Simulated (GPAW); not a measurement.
# Electron bands of PtS₂

A single layer of PtS₂ with a hexagonal cell, 2.5 Å from its lowest to its highest nuclei; a = 3.549 Å in the plane. The bands below were taken from a PBE calculation by GPAW (a plane-wave cutoff of 450 eV). Dots are the computed points. Zero is the top of the valence band.

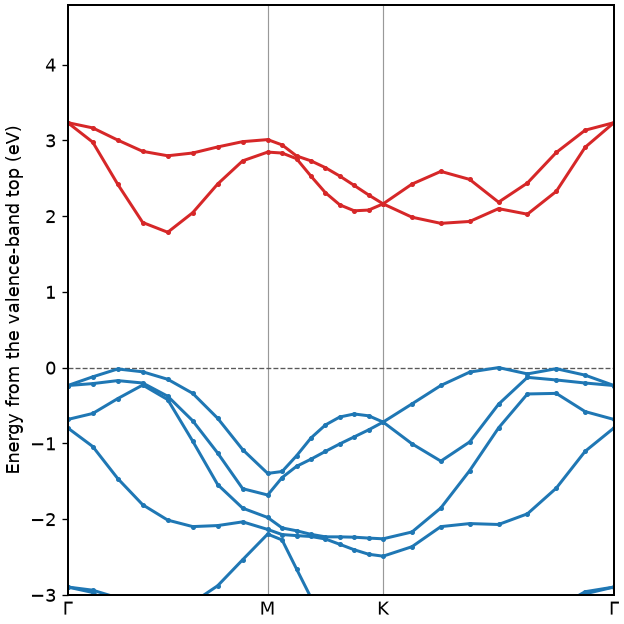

**Where on the path does the valence band peak?** Between Γ and K (about 50 % of the way from Γ).

**Where does the lowest empty state lie?** Between Γ and M (about 50 % of the way from Γ).

**Is the gap on this path direct, and how large is it?** Indirect, 1.79 eV; the smallest vertical gap is 1.94 eV.

Gaps from PBE tend to fall short of measured ones, often by a third or more. Spin–orbit coupling is left out.

Measured cost of this study's runs, whether or not they are used above (GPAW, PBE, PtS2, 3 atoms, cutoff 450 eV), all on 4 MPI ranks of Arm Neoverse V2, shared host:

| run | k-mesh | wall time |
| --- | --- | --- |
| SCF | 12×12×1 | 9 s |
| bands | – | 9.7 s |

Each time is that of one step. Some steps read the files of earlier runs, which need not all be listed here.
